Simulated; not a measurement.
## CdH2S2 (model structure) sheet: optical absorption

A sheet has no bulk dielectric constant, so the results for CdH2S2 (model structure) are given per area. The structure is a model built here, which may or may not match a known phase.

Program: an electronic-structure code. Level of theory: DFT, PBE, plane-wave PAW, default files, scalar-relativistic, independent-particle optical response without local fields. Results are calculated unless marked as measured.

### 1. The structure

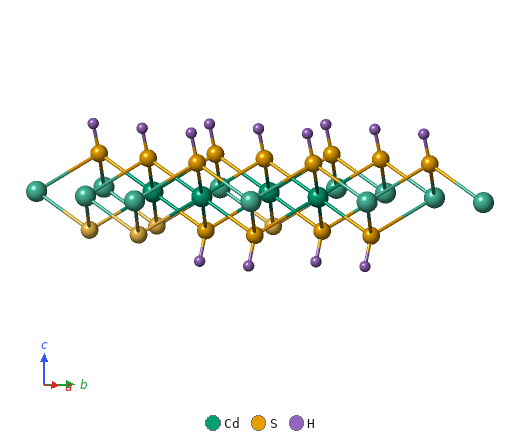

Start, viewed from the side, with the c axis up; cadmium teal, sulfur orange, hydrogen purple. 2×2×1 cells are drawn. Some periodic images of atoms are drawn too.

The cell holds 5 atoms: 1 Cd, 2 S and 2 H. Cell: a = 4.330 Å, b = 4.330 Å, c = 33.753 Å, α = 90.0°, β = 90.0°, γ = 59.1°. All O replaced by S in a single layer of CdH2O2. Vacuum lies along c. The height across the vacuum is the one that the program set for its solve, not the one typed.

### 2. Relaxation

Spectra hang on bond lengths, so the cell is first brought to its minimum.

This step: DFT, PBE, plane-wave PAW, default files, scalar-relativistic, relaxation.

File input.yaml:

```yaml
crystal:
  lattice:
    - [4.33039271, 0.0, 0.0]
    - [2.22193568, 3.71689425, 0.0]
    - [0.0, 0.0, 20.12061827]
  atoms:
    - { symbol: Cd, position: [0.31739198, 0.32824498, 0.5] }
    - { symbol: S, position: [0.0, 0.0, 0.56778171] }
    - { symbol: S, position: [0.64563695, 0.64563695, 0.43221829] }
    - { symbol: H, position: [0.09091684, 0.91059284, 0.62366516] }
    - { symbol: H, position: [0.73504411, 0.55472011, 0.37633484] }
  periodic: [true, true, false]
kpoints:
  mp_grid: { grid: [7, 7, 1] }
scf:
  occupations: { method: fermi_dirac, width: 0.05 }
hamiltonian:
  xc: pbe
  pseudopotentials: { kind: paw }
output:
  forces: true
  stress: true
relax:
  f_tol: 0.02
  max_steps: 50
  cell: {}
```

On the command line:

```
$ dft run input.yaml --threads 4 --pin off --max-ram 8192MiB --backend cpu --events-out ev --progress --plain --runs-dir out
```

Numbers of over 12 decimals in the logs are rounded to 6 here.

Output:

```text
Warning: crystal.periodic: the lattice vector that does not repeat stood 0.000° off the slab's normal, 20.121 Å along it as the deck builds it. The run solves the slab on a vector along the normal, 33.753 Å long, with every atom where it was (on the deck's vector they left 15.14 Å outside them, and the widest stretch free of ions among them is 1.36 Å). A fractional position that the run reports is one of the run's ce [...]
crystal.periodic: the lattice vector that does not repeat stood 0.000° off the slab's normal, 20.121 Å along it as the deck builds it. The run solves the slab on a vector along the normal, 33.753 Å long, with every atom where it was (on the deck's vector they left 15.14 Å outside them, and the widest stretch free of ions among them is 1.36 Å). A fractional position that the run reports is one of the run's cell, which [...]
Engine: dft, x86_64-unknown-linux-gnu
Pseudopotentials: kind: paw
Pseudopotential: Cd, paw, valence charge 20, recommended cutoff 420 eV (normal), Cd.paw
Pseudopotential: S, paw, valence charge 6, recommended cutoff 420 eV (normal), S.paw
Pseudopotential: H, paw, valence charge 1, recommended cutoff 420 eV (normal), H.paw
Functional definition: PBE
  parameter kappa = 0.804
  parameter beta = 0.066725
  exchange = pbe_x(kappa = kappa, mu = beta*pi^2/3)
  correlation = pbe_c(beta = beta)
Crystal: 5 atoms, lattice volume = 543.273 Å³
Basis set: ecut = 420 eV, 10619 PW (Γ), exchange–correlation on 60×60×480 points (8 copies of the dense FFT grid, shifted against one another)
Bands: 22, of which v1, the nominal top of the filled ones, is band 17 counted from 1 (16 counted from 0)
Symmetry: 2 space group operations
Space group: C2 (ITA 5), of the structure as read, at distance tolerance 8.2e-5 Å
k-points: 16 of 49 (time reversal used)
Non-local potential: Cd, projectors of the file, l = 0: 3, l = 1: 2, l = 2: 2, l = 3: 1
Non-local potential: S, projectors of the file, l = 0: 2, l = 1: 2, l = 2: 2
Non-local potential: H, projectors of the file, l = 0: 2, l = 1: 1
PAW form: soft (Blöchl's): semilocal exchange-correlation on the pseudo side does not see the compensation charge
PAW one-centre angular grid: Cd, 590 points (default); XC on 64 Gauss nodes
PAW one-centre angular grid: S, 110 points (default); XC on 64 Gauss nodes
PAW one-centre angular grid: H, 110 points (default); XC on 64 Gauss nodes
Initial density: superposition of atomic densities (neutral atoms: chi_scale 0, normalization atom), corrected by the library's trained network
Initial wavefunctions: pseudopotential atomic-orbital guess
Functional: x = pbe(κ = 0.804, μ = 0.219515), c = pbe(β = 0.066725)
SCF iter   1: F=—  HF=-10090.553789 eV  |F-HF|=—  |Δ(HF+E_count)|=         —  Δρ=8.08e-4  dr2=1.73e-2  ethr=1.77e-3  ⟨swp⟩=15.2  Hψ=2897  notcnv=0
preconditioner: auto → Resta (q_TF=auto, 1.719 Å⁻¹)  ε∞=1.5  [insulator: Δε(μ)=2.332 eV  Ē_g=11.132 eV  σ=0.050 eV  W_gap=1.00  n_scr=40 (ndim 8)  ℏωp=8.1 eV  f_vac=0.803  D(μ)=0.00/eV (n_scr^D=0)  ε∞_Penn≈1.5  vacuum switching on, ρ_ref=9.0e-3 e/Å³]
SCF iter   2: F=—  HF=-10090.554377 eV  |F-HF|=—  |Δ(HF+E_count)|=   5.88e-4  Δρ=4.87e-4  dr2=3.99e-3  ethr=5.09e-5  ⟨swp⟩=2.6  Hψ=795  notcnv=0  defer=15
SCF iter   3: F=—  HF=-10090.555830 eV  |F-HF|=—  |Δ(HF+E_count)|=   1.45e-3  Δρ=2.17e-4  dr2=5.66e-4  ethr=1.17e-5  ⟨swp⟩=2.0  Hψ=519  notcnv=0  defer=15
SCF iter   4: F=—  HF=-10090.555908 eV  |F-HF|=—  |Δ(HF+E_count)|=   7.80e-5  Δρ=6.94e-5  dr2=2.19e-5  ethr=1.66e-6  ⟨swp⟩=2.8  Hψ=677  notcnv=0  defer=15
SCF iter   5: F=—  HF=-10090.555880 eV  |F-HF|=—  |Δ(HF+E_count)|=   2.83e-5  Δρ=2.18e-5  dr2=1.85e-6  ethr=6.45e-8  ⟨swp⟩=2.5  Hψ=673  notcnv=0  defer=15
SCF iter   6: F=—  HF=-10090.555880 eV  |F-HF|=—  |Δ(HF+E_count)|=   8.64e-8  Δρ=7.27e-6  dr2=2.80e-7  ethr=5.44e-9  ⟨swp⟩=2.4  Hψ=660  notcnv=0  defer=15
SCF iter   7: F=-10090.555880 eV  HF=-10090.555880 eV  |F-HF|=3.70e-8  |Δ(HF+E_count)|=   5.31e-8  Δρ=2.00e-6  dr2=1.90e-8  ethr=2.94e-10  ⟨swp⟩=5.9  Hψ=1398  notcnv=0
SCF 1 converged in 7 iterations: F = -10090.555880 eV  dr2 = 1.90e-8
  greatest PAW one-centre occupation: 1.000 electrons in one spin orbital (limit 2), on the Cd atom at site 0 (counted from 0), in its partial waves of l = 0
relax step   1: F+E_penalty+E_count = -10090.55587996 eV  Δ(F+E_penalty+E_count) = +0.000e0 eV  max|allowed force component| = 6.565e0 eV/Å  Δτ_max = 0.0000 Å  P = -1.242 N/m  Ω = 543.273 Å³  fix = [c, alpha, beta]  reactions: c +0.000 N/m; alpha +0.000, beta +0.000 N/m/rad  (7 SCF iters, dr2 threshold 1.00e-7 eV, accepted)
Crystal: 5 atoms, lattice volume = 535.112 Å³
Basis set: ecut = 420 eV, 10419 PW (Γ), exchange–correlation on 60×60×480 points (8 copies of the dense FFT grid, shifted against one another)
Initial density: handed on by an earlier stage of this run
Initial wavefunctions: those handed on with the density
iter 1 solved again at ethr=8.67e-4 eV; its pass at ethr=3.10e-3 eV (dr2=2.95e-1 eV) is discarded
SCF iter   1: F=—  HF=-10091.511116 eV  |F-HF|=—  |Δ(HF+E_count)|=         —  Δρ=8.16e-3  dr2=3.02e-1  ethr=8.67e-4  ⟨swp⟩=1.6  Hψ=2511  notcnv=0
preconditioner: auto → Resta (q_TF=auto, 1.723 Å⁻¹)  ε∞=1.5  [insulator: Δε(μ)=2.304 eV  Ē_g=11.114 eV  σ=0.050 eV  W_gap=1.00  n_scr=40 (ndim 8)  ℏωp=8.2 eV  f_vac=0.810  D(μ)=0.00/eV (n_scr^D=0)  ε∞_Penn≈1.5  vacuum switching on, ρ_ref=9.0e-3 e/Å³]
SCF iter   2: F=—  HF=-10091.449089 eV  |F-HF|=—  |Δ(HF+E_count)|=   6.20e-2  Δρ=2.97e-3  dr2=2.86e-2  ethr=8.67e-4  ⟨swp⟩=4.1  Hψ=708  notcnv=0  defer=1
SCF iter   3: F=—  HF=-10091.446074 eV  |F-HF|=—  |Δ(HF+E_count)|=   3.01e-3  Δρ=1.60e-3  dr2=5.86e-3  ethr=8.40e-5  ⟨swp⟩=2.2  Hψ=693  notcnv=0  defer=11
SCF iter   4: F=—  HF=-10091.446642 eV  |F-HF|=—  |Δ(HF+E_count)|=   5.68e-4  Δρ=1.44e-4  dr2=1.00e-4  ethr=1.72e-5  ⟨swp⟩=2.1  Hψ=474  notcnv=0  defer=11
SCF iter   5: F=—  HF=-10091.446694 eV  |F-HF|=—  |Δ(HF+E_count)|=   5.21e-5  Δρ=6.83e-5  dr2=2.70e-5  ethr=2.94e-7  ⟨swp⟩=3.1  Hψ=735  notcnv=0  defer=13
SCF iter   6: F=—  HF=-10091.446688 eV  |F-HF|=—  |Δ(HF+E_count)|=   6.57e-6  Δρ=1.55e-5  dr2=1.35e-6  ethr=7.93e-8  ⟨swp⟩=2.5  Hψ=550  notcnv=0  defer=14
SCF iter   7: F=-10091.446688 eV  HF=-10091.446688 eV  |F-HF|=6.02e-8  |Δ(HF+E_count)|=   8.52e-8  Δρ=4.55e-6  dr2=6.90e-8  ethr=1.47e-9  ⟨swp⟩=5.9  Hψ=1474  notcnv=0
SCF 2 converged in 7 iterations: F = -10091.446688 eV  dr2 = 6.90e-8
[...]
SCF iter   5: F=—  HF=-10091.412064 eV  |F-HF|=—  |Δ(HF+E_count)|=   2.18e-7  Δρ=5.06e-5  dr2=1.04e-5  ethr=1.79e-7  ⟨swp⟩=2.9  Hψ=730  notcnv=0
SCF iter   6: F=—  HF=-10091.412068 eV  |F-HF|=—  |Δ(HF+E_count)|=   4.14e-6  Δρ=2.76e-5  dr2=3.30e-6  ethr=3.07e-8  ⟨swp⟩=2.4  Hψ=659  notcnv=0
SCF iter   7: F=-10091.412067 eV  HF=-10091.412067 eV  |F-HF|=1.47e-8  |Δ(HF+E_count)|=   8.80e-7  Δρ=3.20e-6  dr2=3.96e-8  ethr=1.47e-9  ⟨swp⟩=4.7  Hψ=1764  notcnv=0
SCF 3 converged in 7 iterations: F = -10091.412067 eV  dr2 = 3.96e-8
relax step   3: F+E_penalty+E_count = -10091.41206724 eV  Δ(F+E_penalty+E_count) = +3.462e-2 eV  max|allowed force component| = 1.471e0 eV/Å  Δτ_max = 0.1430 Å  P = +1.350 N/m  Ω = 529.491 Å³  energy of the carried Pulay correction = +1.235e-3 eV  fix = [c, alpha, beta]  (7 SCF iters, dr2 threshold 5.00e-7 eV, rejected (line search))
[...]
relax step   4: F+E_penalty+E_count = -10091.55067198 eV  Δ(F+E_penalty+E_count) = -1.040e-1 eV  max|allowed force component| = 7.754e-1 eV/Å  Δτ_max = 0.0663 Å  P = +0.144 N/m  Ω = 529.538 Å³  energy of the carried Pulay correction = +1.230e-3 eV  fix = [c, alpha, beta]  reactions: c +0.000 N/m; alpha -0.000, beta -0.000 N/m/rad  (10 SCF iters, accepted)
[...]
relax step   5: F+E_penalty+E_count = -10091.59050869 eV  Δ(F+E_penalty+E_count) = -3.984e-2 eV  max|allowed force component| = 2.394e-1 eV/Å  Δτ_max = 0.0686 Å  P = +0.018 N/m  Ω = 524.228 Å³  energy of the carried Pulay correction = +1.715e-3 eV  fix = [c, alpha, beta]  reactions: c +0.000 N/m; alpha -0.000, beta -0.000 N/m/rad  (6 SCF iters, dr2 threshold 5.00e-7 eV, accepted)
[...]
relax step   6: F+E_penalty+E_count = -10091.59947327 eV  Δ(F+E_penalty+E_count) = -8.965e-3 eV  max|allowed force component| = 1.421e-1 eV/Å  Δτ_max = 0.0285 Å  P = -0.008 N/m  Ω = 522.198 Å³  energy of the carried Pulay correction = +1.901e-3 eV  fix = [c, alpha, beta]  reactions: c +0.000 N/m; alpha -0.000, beta -0.000 N/m/rad  (6 SCF iters, dr2 threshold 5.00e-7 eV, accepted)
[...]
relax step   7: F+E_penalty+E_count = -10091.60922679 eV  Δ(F+E_penalty+E_count) = -9.754e-3 eV  max|allowed force component| = 8.613e-2 eV/Å  Δτ_max = 0.0812 Å  P = +0.034 N/m  Ω = 519.909 Å³  energy of the carried Pulay correction = +2.112e-3 eV  fix = [c, alpha, beta]  reactions: c -0.000 N/m; alpha -0.000, beta -0.000 N/m/rad  (6 SCF iters, dr2 threshold 5.00e-7 eV, accepted)
[...]
relax step   8: F+E_penalty+E_count = -10091.61143587 eV  Δ(F+E_penalty+E_count) = -2.209e-3 eV  max|allowed force component| = 2.740e-1 eV/Å  Δτ_max = 0.0764 Å  P = +0.186 N/m  Ω = 516.586 Å³  energy of the carried Pulay correction = +2.420e-3 eV  fix = [c, alpha, beta]  reactions: c +0.000 N/m; alpha -0.000, beta -0.000 N/m/rad  (6 SCF iters, dr2 threshold 4.64e-7 eV, accepted)
[...]
relax step   9: F+E_penalty+E_count = -10091.61590010 eV  Δ(F+E_penalty+E_count) = -4.464e-3 eV  max|allowed force component| = 8.804e-3 eV/Å  Δτ_max = 0.0553 Å  P = +0.021 N/m  Ω = 519.304 Å³  energy of the carried Pulay correction = +2.168e-3 eV  fix = [c, alpha, beta]  reactions: c -0.000 N/m; alpha -0.000, beta -0.000 N/m/rad  (5 SCF iters, dr2 threshold 5.00e-7 eV, accepted)
Initial wavefunctions: pseudopotential atomic-orbital guess (no wavefunctions were taken with the density)
iter 1 solved again at ethr=1.77e-6 eV; its pass at ethr=3.10e-3 eV (dr2=6.02e-4 eV) is discarded
SCF iter   1: F=—  HF=-10091.614329 eV  |F-HF|=—  |Δ(HF+E_count)|=         —  Δρ=5.09e-5  dr2=1.74e-6  ethr=1.77e-6  ⟨swp⟩=3.9  Hψ=3576  notcnv=0
eigensolver tolerance schedule: the retry pair's looser diagonalisation over-reported the residual by 344.10 of it (diagonalisation noise at 0.24 of the residual, at the tolerance the schedule requests for it); recorded, not acted on — ethr = c·dr2/N_el stays at c = 1.0e-1
preconditioner: auto → Resta (q_TF=auto, 1.732 Å⁻¹)  ε∞=1.6  [insulator: Δε(μ)=2.265 eV  Ē_g=10.797 eV  σ=0.050 eV  W_gap=1.00  n_scr=30 (ndim 8)  ℏωp=8.3 eV  f_vac=0.800  D(μ)=0.00/eV (n_scr^D=0)  ε∞_Penn≈1.6  vacuum switching on, ρ_ref=8.5e-3 e/Å³]
SCF iter   2: F=—  HF=-10091.614324 eV  |F-HF|=—  |Δ(HF+E_count)|=   4.96e-6  Δρ=2.55e-5  dr2=4.75e-7  ethr=5.13e-9  ⟨swp⟩=3.2  Hψ=813  notcnv=0
SCF iter   3: F=—  HF=-10091.614397 eV  |F-HF|=—  |Δ(HF+E_count)|=   7.34e-5  Δρ=4.24e-6  dr2=6.44e-8  ethr=1.40e-9  ⟨swp⟩=2.1  Hψ=596  notcnv=0
SCF iter   4: F=—  HF=-10091.614400 eV  |F-HF|=—  |Δ(HF+E_count)|=   2.32e-6  Δρ=7.61e-7  dr2=1.75e-9  ethr=1.89e-10  ⟨swp⟩=3.5  Hψ=855  notcnv=0
SCF iter   5: F=—  HF=-10091.614400 eV  |F-HF|=—  |Δ(HF+E_count)|=   1.05e-7  Δρ=2.53e-7  dr2=3.56e-10  ethr=5.16e-12  ⟨swp⟩=2.1  Hψ=569  notcnv=0
SCF iter   6: F=-10091.614400 eV  HF=-10091.614400 eV  |F-HF|=2.69e-9  |Δ(HF+E_count)|=   2.19e-9  Δρ=6.49e-8  dr2=1.33e-11  ethr=1.00e-12  ⟨swp⟩=6.7  Hψ=2297  notcnv=0
SCF 10 converged in 6 iterations: F = -10091.614400 eV  dr2 = 1.33e-11
relax step  10: F+E_penalty+E_count = -10091.61439974 eV  Δ(F+E_penalty+E_count) = +1.500e-3 eV  max|allowed force component| = 8.978e-3 eV/Å  Δτ_max = 0.0000 Å  P = +0.006 N/m  Ω = 519.304 Å³  fix = [c, alpha, beta]  reactions: c -0.000 N/m; alpha +0.000, beta +0.000 N/m/rad  stress off target by 2.25e-2 N/m on what of the cell is left free  SCF on the basis re-selected at this cell (its energy is not comparable with the rows above)  (6 SCF iters)
basis re-selected at this cell: Δ(F+E_penalty+E_count) = +1.500e-3 eV, ΔP = -0.015 N/m vs the last step (what re-selecting the basis moved, of the pressure what is left beyond the Pulay correction that the steps carried, after the strain that the cell walked since its last selection, with what the two solves' SCF thresholds leave and, on support functions, any second-order correction that the steps lacked; it is no m [...]
SCF converged after 6 iterations
Free energy (F): -10091.614400 eV
Harris-Foulkes:  -10091.614400 eV  (|F-HF|=2.69e-9)
Internal energy: -10091.614400 eV  (E = F + TS)
E sigma→0 (E₀):  -10091.614400 eV
Fermi energy:    -3.616578 eV
--- Per-component energies (eV) ---
  E_band       = -891.054579
  E_kinetic    = 743.457321
  E_local      = -53231.995478  (includes V_loc(G=0)·N_el)
  E_nonlocal   = 94.881748
  E_hartree    = 26236.510422
  E_xc         = -387.123325
  E_vxc        = -417.154709  (∫ρ·V_xc dr)
  E_paw        = -5286.193258  (= ΣΔE_a)
  E_vpaw       = -553.262233  (= ΣTr[D̂ρ^β])
  E_aug_tail   = -0.002374  (compensation charges beyond the density's cutoff)
  E_ewald      = 21738.850546
  E_smearing   = -0.000000  (= −TS)
  E_closure    = -0.000000  (closes the sum)
  Σ components = -10091.614400   (vs F -10091.614400, Δ=0.00e0)
--- Forces (eV/Å), atoms counted from 1 ---
  atom   1  Cd     0.00321167    -0.00566170     0.00000000
  atom   2  S     -0.00897832    -0.00333201    -0.00162207
  atom   3  S      0.00746675     0.00599667     0.00162207
  atom   4  H      0.00221022     0.00323427    -0.00068595
  atom   5  H     -0.00391013    -0.00023758     0.00068595
  max |Σ_I F_I| component: 3.47e-7 eV/Å
--- 2D stress c σ (N/m, compression-positive) ---
        0.014514       0.014114       0.000000
        0.014114      -0.002361       0.000000
        0.000000       0.000000       0.000000
  P = ½ c Tr σ = 0.0061 N/m
--- Relaxed structure (9 steps of the walk, 8 accepted, 1 SCFs on fresh bases) ---
  F+E_penalty+E_count = -10091.61439974 eV   max|allowed force component| = 8.978e-3 eV/Å   (the final SCF, on the basis selected at the relaxed cell)
  cell:  # Å, volume = 519.3044 Å³
    - [4.172504, -0.105502, 0]
    - [2.050367, 3.635507, 0]
    - [0, 0, 33.752878]
  atoms:
    - { symbol: Cd, position: [0.354637, 0.291000, 0.298058] }
    - { symbol: S, position: [0.023770, -0.043684, 0.335249] }
    - { symbol: S, position: [0.689321, 0.621867, 0.260867] }
    - { symbol: H, position: [0.041452, 0.965827, 0.375242] }
    - { symbol: H, position: [0.679810, 0.604185, 0.220874] }
```

It took 16 s on 4 threads of AMD EPYC 9R45, shared host; peak memory 0.87 GiB.

With the open boundary the program solves in a cell lengthened to 33.8 Å along the normal; volumes below are of that cell.

Step by step:

| step | energy less that of the first step (eV) | largest force component (eV/Å) | volume (Å³) |
| --- | --- | --- | --- |
| 1 | 0.0000 | 6.5647 | 543.27 |
| 2 | -0.8908 | 1.8805 | 535.11 |
| 3 | -0.8562 | 1.4708 | 529.49 |
| 4 | -0.9948 | 0.7754 | 529.54 |
| 5 | -1.0346 | 0.2394 | 524.23 |
| 6 | -1.0436 | 0.1421 | 522.20 |
| 7 | -1.0533 | 0.0861 | 519.91 |
| 8 | -1.0556 | 0.2740 | 516.59 |
| 9 | -1.0600 | 0.0088 | 519.30 |
| 10* | -1.0585 | 0.0090 | 519.30 |

Relaxation steps marked * repeat the geometry before them on a plane-wave basis chosen anew for their cell, so energy and pressure can jump there. Relaxation step 3 was tried and not accepted.

Forces are held to the 2 operations that the run works with; a distortion that breaks them can't arise in this run.

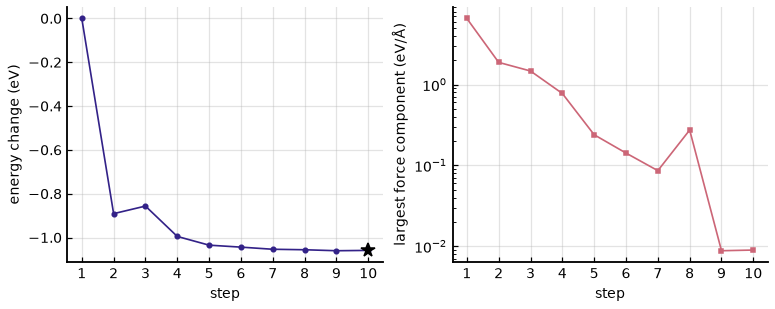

Energy and largest force along the relaxation. Stars mark steps on a basis chosen anew.

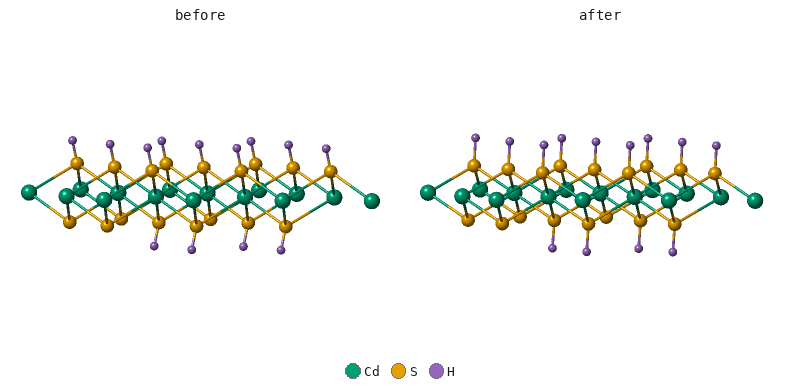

Before and after, at one scale.

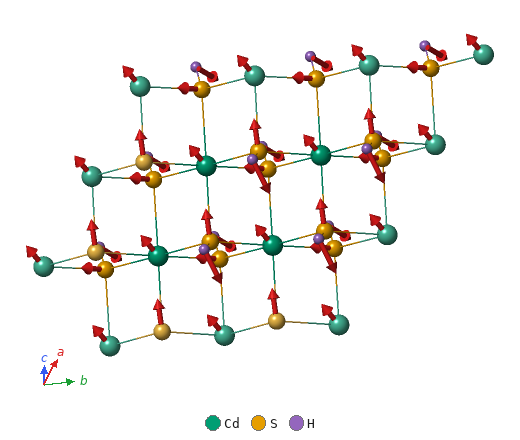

Displacements in the relaxation, exaggerated, measured against the changing cell; the longest in the cell stands for 0.25 Å. 2×2×1 cells are drawn. Some periodic images of atoms are drawn too.

| cell as run | before | after | change |
| --- | --- | --- | --- |
| a (Å) | 4.330 | 4.174 | -3.6 % |
| b (Å) | 4.330 | 4.174 | -3.6 % |
| γ (°) | 59.13 | 62.03 | +4.9 % |

The atoms that moved most (Å, along periodic axes as changes of fractional coordinates times the final cell, across vacuum about the mean position):

| atom | dx | dy | dz | length |
| --- | --- | --- | --- | --- |
| H5 | -0.129 | 0.186 | -0.117 | 0.255 |
| H4 | -0.093 | 0.206 | 0.117 | 0.255 |
| S3 | 0.134 | -0.091 | 0.109 | 0.195 |
| S2 | 0.010 | -0.161 | -0.109 | 0.195 |
| Cd1 | 0.079 | -0.139 | 0.000 | 0.160 |

Final coordinates:

```xyz
5
Lattice="4.1725 -0.1055 0.0000 2.0504 3.6355 0.0000 0.0000 0.0000 33.7529" Properties=species:S:1:pos:R:3
Cd    2.0764    1.0205   10.0603
S     0.0096   -0.1613   11.3156
S     4.1513    2.1881    8.8050
H     2.1533    3.5069   12.6655
H     4.0753    2.1248    7.4551
```

The relaxation ends with a largest force component of 0.0090 eV/Å.

[end of part 1 of 2]

[Logs are printed without paths, hosts, clocks, repeated set-up lines and the standing remarks that a program may print on its own settings, such as how far it seeks lower states.]

[Hosts, paths, dates, database ids (printed as entryN), source tags and the programs' standing remarks are cut or masked in the printed files.]
